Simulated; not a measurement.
# The crystal structure of CsBr

CsBr (space group Pm3̄m, No. 221), a = 4.389 Å. This is the relaxed structure, by PBE.

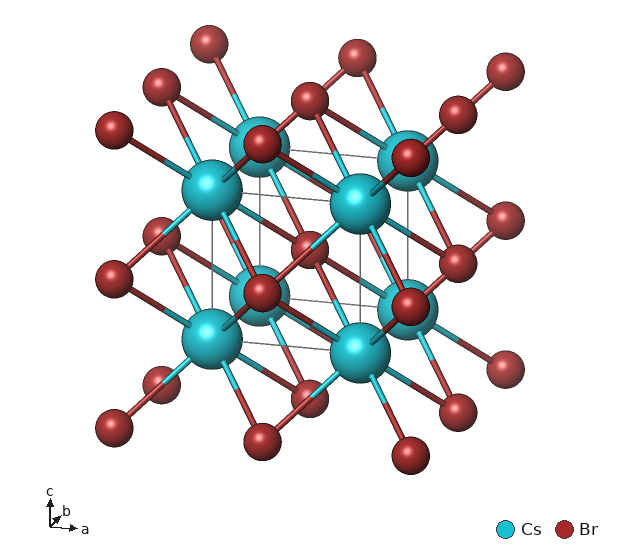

Thin lines mark the conventional cell. Atoms beyond the cell are drawn where they complete the neighbours of those inside.

## Read from the plot

1. How many Br atoms surround each Cs, and how are they arranged?
2. And seen from Br: to which atoms is it bound?
3. Which formula do these two numbers give?

## Answers

1. Eight Br, at the corners of a regular cube, 3.80 Å away.
2. To eight Cs.
3. Each Cs has 8 bonds to Br and each Br has 8 to Cs, so there is 8/8 = 1 Br for each Cs: CsBr.

Cost of the run (cell relaxation, PBE, CsBr, 2 atoms, k-mesh 6×6×6, cutoff 420 eV): 7.3 s of wall time on 4 threads of Intel Xeon at 2.50GHz (Skylake/Cascade Lake), shared host.
